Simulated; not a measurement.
# I_N (+2) in a 126-atom cell of Si3N4 (P6_3/m), part 2 of 2

Wanted: the geometry of I_N at charge +2 in Si3N4 (P6_3/m), and the states that it brings. We take a cell of 126 host atoms with 1 N taken out and 1 I put in.

Plane-wave PAW DFT, PBEsol; relaxation and single points of a defect supercell at fixed charge in a uniform background.

So far. Step 2 (Relaxation, PBEsol): Among the atoms that came to bonding distance: Si56–Si52 2.50 Å (from 3.00); Si56–N76 1.88 Å (from 3.09).

## 3. Single point

Level of this step: plane-wave PAW DFT, PBEsol; single point of a charged defect supercell on the structure relaxed with PBEsol; PAW set soft_1.

The relaxed structure is kept and the sampling changed to a 2×2×2 shifted mesh. This run also reports how far each state near the gap is spread.

The sampling is now a 2×2×2 shifted mesh.

The input, qp2.point/input.yaml:

```yaml
crystal:
  checkpoint: "../qp2.relax.run"
  host: checkpoint
total_charge: 2
basis:
  ecutwfc: 420
  xc_grid: 2
hamiltonian:
  xc: pbesol
  pseudopotentials: { kind: paw, paw: { folder: soft_1 }, xc_functional: pbe }
kpoints:
  mp_grid: { grid: [2, 2, 2], shift: [0.5, 0.5, 0.5] }
scf:
  occupations: { method: fermi_dirac, width: 0.01 }
  max_iter: 100
output:
  forces: true
  eigenvalues: true
  charged_corrections:
    epsilon: [4.29, 4.29, 4.37]
    static_epsilon: [8.29, 8.29, 8.25]
    defect_position: [0.576408, 0.453208, 0.583333]
  eigenstates: { localisation: true }
  populations: true
  band_densities: [{ bands: [v1, v1] }, { bands: [c1, c1] }]
  write_density: true
  write_potential: true
  volumetric_format: npy
checkpoint:
  read: "../qp2.relax.run"
  write: "../qp2.point.run"
  compress: false
  write_wavefunctions: false
  write_every: 100000
```

Run with:

```console
$ dft run input.yaml --threads 4 --pin off --max-ram 15073MiB --backend cpu --events-out ev --progress --plain --runs-dir out
```

Numbers of over 12 decimals in the logs are rounded to 6 here.

What it wrote:

```text
[...]
crystal.checkpoint: the structure is that of <dir>, a `relax` run, at its step 13: its result, under pbesol at a charge of 2 e; 126 atoms read, 0 with a starting moment; crystal.structure_sha256 for this input is
[...]
Crystal: 126 atoms, lattice volume = 1318.628 Å³
Basis set: ecut = 420 eV, 25805 PW (Γ), exchange–correlation on 180×180×120 points (8 copies of the dense FFT grid, shifted against one another)
Bands: 419, of which v1, the nominal top of the filled ones, is band 293 counted from 1 (292 counted from 0)
Symmetry: 1 space group operations
[...]
k-points: 4 of 8 (time reversal used)
[...]
iter 1 solved again at ethr=6.80e-8 eV; its pass at ethr=3.10e-3 eV (dr2=3.98e-4 eV) is discarded
[...]
SCF iter   4: F=-68030.219944 eV  HF=-68030.219944 eV  |F-HF|=1.53e-8  |Δ(HF+E_count)|=   2.27e-8  Δρ=1.15e-6  dr2=2.34e-8  ethr=1.71e-11  ⟨swp⟩=14.0  Hψ=12600  notcnv=0
SCF 1 converged in 4 iterations: F = -68030.219944 eV  dr2 = 2.34e-8
[...]
SCF converged after 4 iterations
Free energy (F): -68030.219944 eV
[...]
Internal energy: -68030.219944 eV  (E = F + TS)
E sigma→0 (E₀):  -68030.219944 eV
Fermi energy:    10.114814 eV
[...]
--- Forces (eV/Å), atoms counted from 1 ---
  atom   1  Si     0.00029429     0.00147390     0.00080183
  atom   2  Si     0.00073145    -0.00066104    -0.00190459
  [... 38 atoms left out ...]
  atom  41  N     -0.00168878     0.00069878    -0.00366631
  [... 14 atoms left out ...]
  atom  56  Si    -0.00690928    -0.00873027     0.00026568
  [... 2 atoms left out ...]
  atom  59  Si    -0.00391236    -0.00442993    -0.00067538
  [... 2 atoms left out ...]
  atom  62  N      0.00181221    -0.00269941    -0.00121137
  [... 3 atoms left out ...]
  atom  66  N     -0.00074661     0.00340109     0.00100770
  [... 16 atoms left out ...]
  atom  83  I      0.00452141    -0.01314893     0.00098912
  [... 17 atoms left out ...]
  atom 101  Si    -0.00442340    -0.00337306     0.00114728
  [... 6 atoms left out ...]
  atom 108  N     -0.00237301     0.00359015     0.00005462
  [... 14 atoms left out ...]
  atom 123  N      0.00390846    -0.00543929     0.00201345
  [... 1 atom left out ...]
  atom 125  N     -0.00150880    -0.00116972     0.00747897
  [... 1 atom left out ...]
  max |Σ_I F_I| component: 2.62e-5 eV/Å
[...]
F Makov-Payne    = n/a  (the rows are of the electrons' constant alone; dft place-levels tells what screens the charge)
[...]
--- Band table (eV) ---
[...]
[... further k-points left out ...]
--- Löwdin populations: 126 sites ---
  site symbol       q [e]
     0     Si      2.6252
     1     Si      2.6359
  [... 38 atoms left out ...]
    40      N      5.8809
  [... 14 atoms left out ...]
    55     Si      2.7655
  [... 2 atoms left out ...]
    58     Si      2.8577
  [... 2 atoms left out ...]
    61      N      5.8869
  [... 3 atoms left out ...]
    65      N      5.8812
  [... 16 atoms left out ...]
    82      I     16.3875
  [... 17 atoms left out ...]
   100     Si      2.8577
  [... 6 atoms left out ...]
   107      N      5.8812
  [... 14 atoms left out ...]
   122      N      5.9013
  [... 1 atom left out ...]
   124      N      5.8809
  [... 1 atom left out ...]
  spilling = 0.013915 (of n_electrons = 586.000000)
--- Band densities, each state counted as filled ---
  window                                       electrons  max residual (eV)  cut levels
  bands: [v1, v1]                               2.000000             2.7e-9           0
  bands: [c1, c1]                               2.000000             1.0e-4           0
```

It took 3.7 min on 4 threads of Arm Neoverse V1, shared host; peak memory 9 GiB.

Under PBEsol at a 2×2×2 shifted mesh the largest force component on this structure is 0.01 eV/Å.

From eigenstates.tsv, first k-point; energies on the run's zero. The participation number counts the atoms that a state is spread over, of 126; bands count from 0.

```csv
spin,band,energy (eV),occupation,participation,largest share on,share
both,287,7.884,2.00,27.3,N23,0.08
both,288,7.944,2.00,43.2,N22,0.06
both,289,8.005,2.00,33.1,N106,0.09
both,290,8.104,2.00,50.4,N105,0.07
both,291,8.169,2.00,26.7,N63,0.09
both,292,8.257,2.00,29.5,N19,0.08
both,293,11.959,0.00,9.1,I83,0.22
both,294,12.083,0.00,20.3,Si101,0.12
both,295,12.532,0.00,27.2,I83,0.10
both,296,12.608,0.00,26.8,Si56,0.12
both,297,12.851,0.00,81.9,Si101,0.03
```

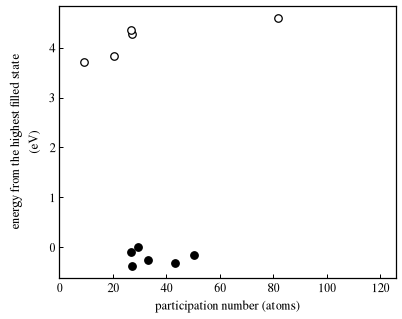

States next to the filling edge at the first k-point: energy against spread. Filled marks are occupied, open marks empty.

Under PBEsol at the first k-point of a 2×2×2 shifted mesh, the highest filled state is spread over 30 of 126 atoms, and the lowest empty one, 3.70 eV above it, is spread over 9 of 126 atoms.

Valence electrons by atom (Löwdin), nearest atoms first, with the excess over far atoms of the same element, which can also hold differences between inequivalent host sites (the log counts sites from 0):

| atom | distance from the centre (Å) | electrons | excess |
| --- | --- | --- | --- |
| I83 | 0.96 | 16.388 | - |
| Si101 | 2.05 | 2.858 | 0.226 |
| Si59 | 2.06 | 2.858 | 0.226 |
| Si56 | 2.73 | 2.766 | 0.134 |
| N108 | 2.89 | 5.881 | -0.017 |
| N66 | 2.90 | 5.881 | -0.017 |
| N125 | 2.93 | 5.881 | -0.017 |
| N62 | 2.93 | 5.887 | -0.011 |

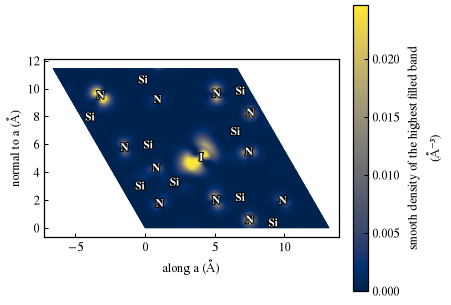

Smooth density of the highest filled band in the ab plane at fractional z = 0.583, through the centre, with atoms of Si and N and I within 0.45 Å of it.

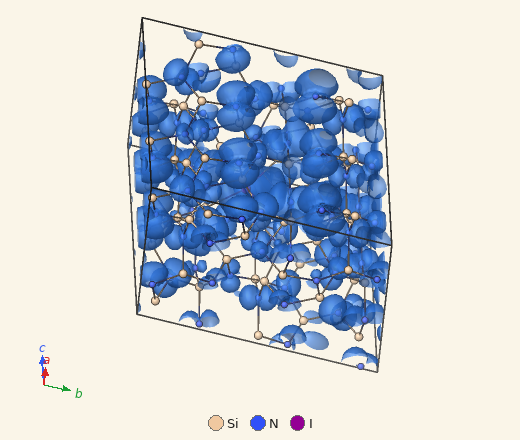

Surface of smooth density of the highest filled band = 0.0032 Å⁻³, which holds about 70 % of the integral of its size. Bonds to atoms that aren't drawn are left out.

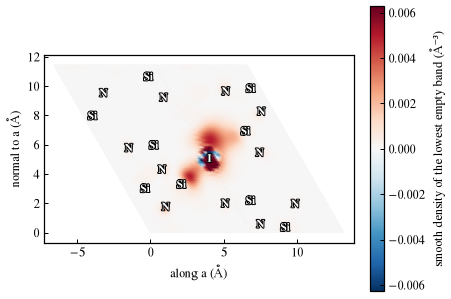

Smooth density of the lowest empty band in the ab plane at fractional z = 0.583, through the centre, with atoms of Si and N and I within 0.45 Å of it.

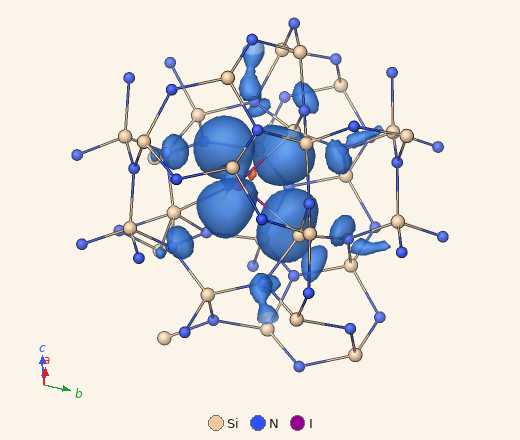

Surfaces of smooth density of the lowest empty band = ±0.023 Å⁻³, which hold about 50 % of the integral of its size. The two colours are the two signs. Atoms within 5.5 Å of the centre are drawn.

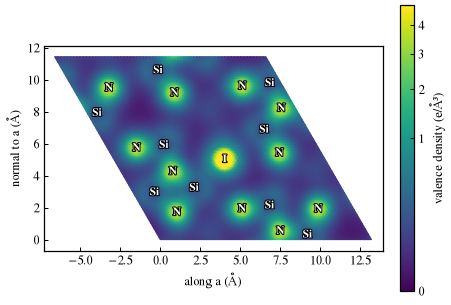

Valence density in the ab plane at fractional z = 0.583, through the centre, with atoms of Si and N and I within 0.45 Å of it. It is the smooth field of the valence electrons, not physical close to the nuclei. The colour scale is stretched toward low values.

From the caveats of place-levels on the PBEsol run of this state at a 2×2×2 shifted mesh, each cut to its opening words:

- charge +2: it parts from the run at its places by a charge that spreads by about 2.4 Å along one vector (1.5 Å or more is wide), by its potential at epsilon [4.29, 4.29, [...]
- charge +2: the far atoms show a dipole or second moment of the defect's charge, for which the correction takes or leaves out 0.108 eV: further moments aren't read, and [...]

## 4. What came out

```yaml
charge: +2
total_moment: none, the run has no spin polarisation
energy_gained_in_the_first_finished_relaxation_of_this_state_as_set_up: 29.97 eV, from the randomly displaced start
largest_displacement_from_the_ideal_sites: 1.00 Å
neighbours_of_i83: Si 2.40, Si 2.40, Si 2.59, N 2.70, N 2.70, N 2.90, N 2.90 Å
move_of_i83_off_its_site: 0.96 Å
highest_filled_state_at_the_first_k_point: spread over 30 of 126 atoms
lowest_empty_state_at_the_first_k_point: 3.70 eV above it, spread over 9 of 126 atoms
```

What this shows: At charge +2 the cell relaxes by 29.97 eV from its start (a figure that depends in part on that start) in its first finished relaxation; after the last one (PBEsol) atoms stand up to 1.00 Å from the ideal sites; at the first k-point the highest filled state is spread over 30 of 126 atoms and the lowest empty one lies 3.70 eV above it. place-levels (PBEsol) holds charge +2 at 0 μB, and puts (+2/+1) at 2.55 eV above the valence top, with a gap of 4.19 eV. The energy fell by 29.969 eV from the randomly displaced start; against the sites as typed, Si56 ends farthest off, by 1.00 Å, once the mean shift is taken out. I83 ends 0.96 Å from where it was put, so the defect's name tells the start alone. Against a neutral run at the same places, place-levels reads the difference in charge as wide (2.43 Å where it is widest against the cell, wide from 1.51 Å); the carrier so read can be that of either run. Limits: the images are only 8.7 Å apart; PBEsol makes the gap too small and tends to spread out bound carriers; spin–orbit coupling, which can matter with heavy atoms, is left out.

[Logs are printed without paths, hosts, clocks, repeated set-up lines and the standing remarks that a program may print on its own settings, such as how far it seeks lower states.]

[Hosts, paths, dates, database ids (printed as entryN), source tags and the programs' standing remarks are cut or masked in the printed files.]

[A defect's name tells the site on which it was built; relaxed atoms can leave that site.]

[For some hosts the program warned that the k-mesh of the response run may be too coarse for force constants and the static dielectric constant; such warnings are not shown here.]
